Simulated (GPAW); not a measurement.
Cd vacancy in CdO, O K edge of atom 12, with 1 Cd at 2.22 Å, 3 Cd at 2.35 Å and 1 Cd at 2.36 Å (distorted square pyramidal). Method: GPAW, PBE, excited-electron core hole (neutral cell), 15-atom cell with 6.6 Å between holes, 5×5×5 k points, dipole transitions, Gaussian full width 0.9 eV up to 4 eV, rising linearly to 3.5 eV at 25 eV.

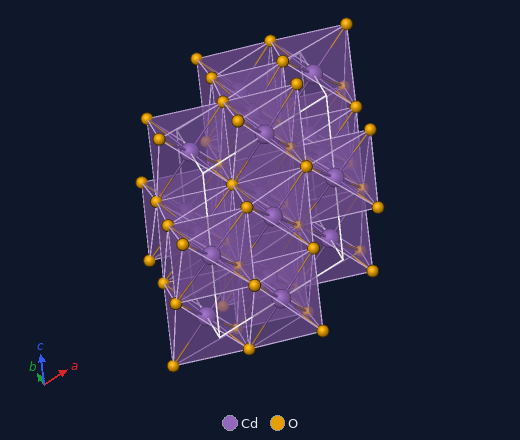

The structure (cadmium purple, oxygen orange). Some periodic images of atoms are drawn too.

```xyz
15
Lattice="0.0000 4.6990 4.6990 4.6990 0.0000 4.6990 4.6990 4.6990 0.0000" Properties=species:S:1:pos:R:3 pbc="T T T"
Cd    7.0461    2.3514    4.7023
Cd    7.0486    4.6994    2.3516
Cd    4.6999    7.0488    2.3566
Cd    4.7000    2.3480    2.3559
Cd    7.0498    4.6994    7.0474
Cd    7.0459    7.0487    4.7023
Cd    4.6962    4.6985    4.7027
O     2.3517    2.3491    2.3527
O     4.7033    4.6938    2.4592
O     4.6970    2.4660    4.7102
O     2.4666    4.6996    4.6947
O     6.9200    4.6999    4.7052
O     4.6959    6.9307    4.6990
O     4.6944    4.7031    6.9460
O     7.0474    7.0495    7.0506
```

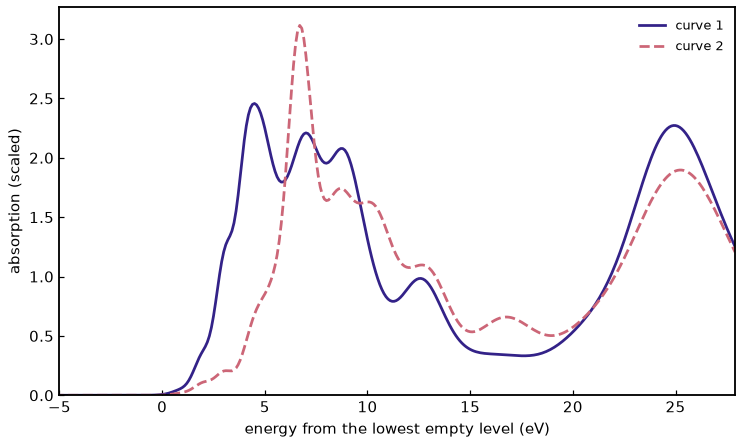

Energy from the lowest empty level; a common scale on which the isotropic spectrum has a mean of 1 over the first 20 eV.

Question: The curves are for the electric vector along different Cartesian axes of the cell as given, for this one atom. Which is which?

Curve 1: along y, main maxima 4.5 eV (2.46), 7.0 eV (2.21) and 8.7 eV (2.08). Curve 2: along x, main maxima 6.7 eV (3.11), 8.7 eV (1.74) and 16.8 eV (0.66). A K edge sees empty p states on the absorber. Each direction probes the empty orbitals that point along it. The hole lies in one spin channel, while the script sums the empty states of both and takes the lower zero; where the two channels are split, this blurs and shifts the curve. The cell shows no gap over 0.35 eV; the host's own band filling, the defect's levels or the functional may be the cause.

Wall times of the underlying runs (GPAW, PBE, spin-polarised, Cd7O8, 15 atoms, cutoff 450 eV), all on 4 MPI ranks of Arm Neoverse N1, shared host:

| run | k-mesh | spectrum's k-mesh | empty bands | core hole | wall time |
| --- | --- | --- | --- | --- | --- |
| SCF | 5×5×5 | – | – | – | 18 min |
| core-level spectrum | 4×4×4 | 5×5×5 | 99 | XCH | 35 min |

[Banner, clock and machine lines of the logs are left out without a mark of their own.]

[Logs are printed without paths, hosts, clocks, repeated set-up lines and the standing remarks that a program may print on its own settings, such as how far it seeks lower states.]

[Hosts, paths, dates, database ids (printed as entryN), source tags and the programs' standing remarks are cut or masked in the printed files.]

[Lists of maxima count a maximum above −3 eV only where it reaches 4 % of the highest in the window and stands out from its surroundings by 2 % of it (1.5 % where it reaches 55 %); shoulders and weaker maxima are passed over, and of the rest the first, up to two pre-edge ones and the few strongest are named.]
